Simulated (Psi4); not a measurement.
# CH5N (methylamine) at BLYP/aug-cc-pVDZ

Aim: the vertical ionisation energy of CH5N (methylamine) at BLYP/aug-cc-pVDZ, from 2 runs. 

Program for the calculation: Psi4 1.11.

4 further runs of the same task are left out: 3 that didn't finish, 1 set aside as unsound or not needed.

**Measured values to compare with.**

From NIST CCCBDB, for the gas: dipole moment 1.31 D.

The results are compared with them further down.

## Step 1: Starting point

CH5N has 7 atoms, charge 0, and is taken as a singlet. SMILES: `CN`. Geometry: relaxed at PBE0-D4/def2-TZVP.

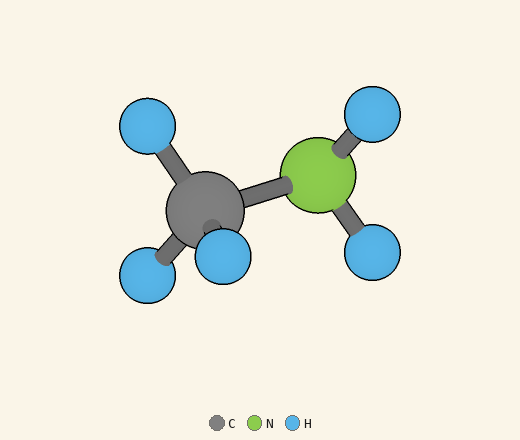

Viewed from a chosen angle; carbon grey, nitrogen green, hydrogen blue.

## Step 2: A single-point energy at BLYP/aug-cc-pVDZ

Input file calc.py:

```python
import psi4

psi4.set_memory('1600 MB')
psi4.set_num_threads(1)
psi4.set_output_file('run.log', False)

molecule = psi4.geometry("""
C     -0.473800    -0.138400    -0.281500
N      0.801600     0.390900     0.170500
H     -0.984400    -0.806400     0.427500
H     -0.327200    -0.690700    -1.212500
H     -1.150500     0.689300    -0.505500
H      1.448000    -0.360600     0.373500
H      0.686300     0.915800     1.027900
symmetry c1
no_reorient
no_com
""")

psi4.set_options({
    'basis': 'aug-cc-pVDZ',
    'puream': True,
    'e_convergence': 1e-09,
    'd_convergence': 1e-08,
    'scf_type': 'pk',
    'dft_radial_points': 99,
    'dft_spherical_points': 590,
})

e_tot, wfn = psi4.energy("blyp", return_wfn=True)
print(f'blyp energy: {e_tot:.10f} Eh')
```

Started as:

```bash
$ python calc.py
```

run.log:

```text
[...]
  Running in c1 symmetry.
[...]
  Nuclear repulsion =   42.140878598199343
[...]
  Multiplicity = 1
[...]
  Nalpha       = 9
  Nbeta        = 9
[...]
    Number of basis functions: 91
[...]
   @RKS iter   1:   -95.29632782110096   -9.58075e-04   1.12648e-02 DIIS/ADIIS
[...]
   @RKS iter  11:   -95.81787660537769   -2.47269e-12   3.33848e-09 DIIS
[...]
    Orbital Energies [Eh]
    ---------------------
    Doubly Occupied:
       1A    -14.007094     2A     -9.937606     3A     -0.796389
       4A     -0.591054     5A     -0.438936     6A     -0.391853
       7A     -0.355307     8A     -0.320800     9A     -0.194583
[...]
  @RKS Final Energy:   -95.81787660537769
   => Energetics <=
    Nuclear Repulsion Energy =             42.1408785981993432
    One-Electron Energy =                -211.6761141738878678
    Two-Electron Energy =                  87.8687898239912215
    DFT Exchange-Correlation Energy =     -14.1514308536803934
    Empirical Dispersion Energy =           0.0000000000000000
    VV10 Nonlocal Energy =                  0.0000000000000000
    Total Energy =                        -95.8178766053776911
[...]
 Multipole Moments:
 ------------------------------------------------------------------------------------
     Multipole            Electronic (a.u.)      Nuclear  (a.u.)        Total (a.u.)
 ------------------------------------------------------------------------------------
 L = 1.  Multiply by 2.5417464519 to convert [e a0] to [Debye]
 Dipole X            :         -4.7752481            4.6120656           -0.1631825
 Dipole Y            :         -3.4129439            3.1242842           -0.2886597
 Dipole Z            :          1.0998953           -0.7267887            0.3731066
 Magnitude           :                                                    0.4991608
[...]
```

Standard output:

```text
blyp energy: -95.8178766054 Eh
```

Wall time 51 s (1 thread of Intel Xeon at 2.50GHz (Skylake/Cascade Lake), shared host); peak memory 0.9 GiB.

## Step 3: The doublet cation at the same level

Input file ch5n.json:

```json
{
 "schema_name": "qcschema_input",
 "schema_version": 1,
 "molecule": {
  "schema_name": "qcschema_molecule",
  "schema_version": 2,
  "symbols": ["C", "N", "H", "H", "H", "H", "H"],
  "geometry": [-0.89535224, -0.2615381, -0.5319579, 1.51480446, 0.73869394, 0.3221983, -1.8602464, -1.52387515, 0.80785792, -0.61831839, -1.30523383, -2.29129293, -2.17412991, 1.30258822, -0.95525656, 2.73632343, -0.68143524, 0.70581271, 1.29691904, 1.73061118, 1.94244948],
  "molecular_charge": 1,
  "molecular_multiplicity": 2,
  "fix_symmetry": "c1",
  "fix_com": true,
  "fix_orientation": true
 },
 "driver": "energy",
 "model": {
  "method": "blyp",
  "basis": "aug-cc-pVDZ"
 },
 "keywords": {
  "reference": "uks",
  "puream": true,
  "e_convergence": 1e-09,
  "d_convergence": 1e-08,
  "scf_type": "pk",
  "dft_radial_points": 99,
  "dft_spherical_points": 590,
  "maxiter": 100,
  "scf_properties": ["MAYER_INDICES", "WIBERG_LOWDIN_INDICES", "MULLIKEN_CHARGES"]
 }
}
```

Started as:

```bash
$ psi4 --qcschema ch5n.json -n 1 --memory 1600MB
```

stdout, cut to the lines that bear on the results:

```text
[...]
  Running in c1 symmetry.
[...]
  Nuclear repulsion =   42.140878610050962
[...]
  Multiplicity = 2
[...]
  Nalpha       = 9
  Nbeta        = 8
[...]
    Number of basis functions: 91
[...]
   @UKS iter   1:   -95.23271866093562    6.26511e-02   7.59764e-03 ADIIS/DIIS
[...]
   @UKS iter  11:   -95.47164839526614   -1.24203e-11   9.83957e-09 DIIS
[...]
   @S^2 Observed:                7.526564995E-01
[...]
  @UKS Final Energy:   -95.47164839526614
   => Energetics <=
    Nuclear Repulsion Energy =             42.1408786100509616
    One-Electron Energy =                -206.0172448613290612
    Two-Electron Energy =                  82.2367330352666812
    DFT Exchange-Correlation Energy =     -13.8320151792547072
    Empirical Dispersion Energy =           0.0000000000000000
    VV10 Nonlocal Energy =                  0.0000000000000000
    Total Energy =                        -95.4716483952661434
[...]
 Multipole Moments:
 ------------------------------------------------------------------------------------
     Multipole            Electronic (a.u.)      Nuclear  (a.u.)        Total (a.u.)
 ------------------------------------------------------------------------------------
 L = 1.  Multiply by 2.5417464519 to convert [e a0] to [Debye]
 Dipole X            :         -4.1646245            4.6120655            0.4474411
 Dipole Y            :         -3.0876513            3.1242842            0.0366329
 Dipole Z            :          1.1761647           -0.7267887            0.4493761
 Magnitude           :                                                    0.6352042
[...]
  Mulliken Charges: (a.u.)
   Center  Symbol    Alpha    Beta     Spin     Total
       1     C     2.36781  2.38830 -0.02049  1.24389
       2     N     3.75669  2.93122  0.82547  0.31210
       3     H     0.64926  0.48068  0.16859 -0.12994
       4     H     0.63998  0.61594  0.02404 -0.25592
       5     H     0.64003  0.61596  0.02407 -0.25599
       6     H     0.47315  0.48399 -0.01084  0.04287
       7     H     0.47309  0.48392 -0.01083  0.04299
   Total alpha =  9.00000, Total beta =  8.00000, Total charge =  1.00000
  Mayer Bond Indices:
[...]
```

The result, in JSON:

```text
{
 "driver": "energy",
 "model": {
  "method": "blyp",
  "basis": "aug-cc-pVDZ"
 },
 "success": true,
 "return_result": -95.47164839526614,
 "properties": {
  "calcinfo_nbasis": 91,
  "calcinfo_nmo": 91,
  "calcinfo_nalpha": 9,
  "calcinfo_nbeta": 8,
  "calcinfo_natom": 7,
  "nuclear_repulsion_energy": 42.14087861005096,
  "return_energy": -95.47164839526614,
  "scf_one_electron_energy": -206.01724486132906,
  "scf_two_electron_energy": 82.23673303526668,
  "scf_xc_energy": -13.832015179254707,
  "scf_dipole_moment": [0.4474410634747086, 0.03663288890741212, 0.4493760558574049],
  "scf_total_energy": -95.47164839526614,
  "scf_iterations": 11
 }
}
```

It took 73 s on 1 thread of Intel Xeon at 2.50GHz (Skylake/Cascade Lake), shared host; peak memory 0.9 GiB.

## Step 4: Results

Level: BLYP/aug-cc-pVDZ.

| quantity | value |
| --- | --- |
| singlet CH5N: total energy | -95.81788 Eh |
| singlet CH5N: dipole moment | 1.27 D |
| singlet CH5N: HOMO energy | -5.29 eV |
| singlet CH5N: LUMO energy | -0.66 eV |
| singlet CH5N: HOMO–LUMO gap | 4.64 eV |
| doublet cation: total energy | -95.47165 Eh |
| doublet cation: HOMO energy (highest over α and β) | -15.45 eV |
| doublet cation: LUMO energy (lowest over α and β) | -13.53 eV |
| doublet cation: ⟨S²⟩ | 0.753 |
| vertical ionisation energy (to the doublet cation) | 9.421 eV |

**Reading.** The vertical ionisation energy comes to 9.42 eV (217 kcal/mol). −ε(HOMO) before ionisation, 5.29 eV, is 4.13 eV below this ionisation energy. At BLYP/aug-cc-pVDZ: Experiment gives 1.31 D for the dipole moment (NIST CCCBDB), so the computed value is 0.04 D (3 %) too low. Mulliken charges (doublet cation) run from -0.26 on H5 to +1.24 on C1; in a basis this large or diffuse they mean little.
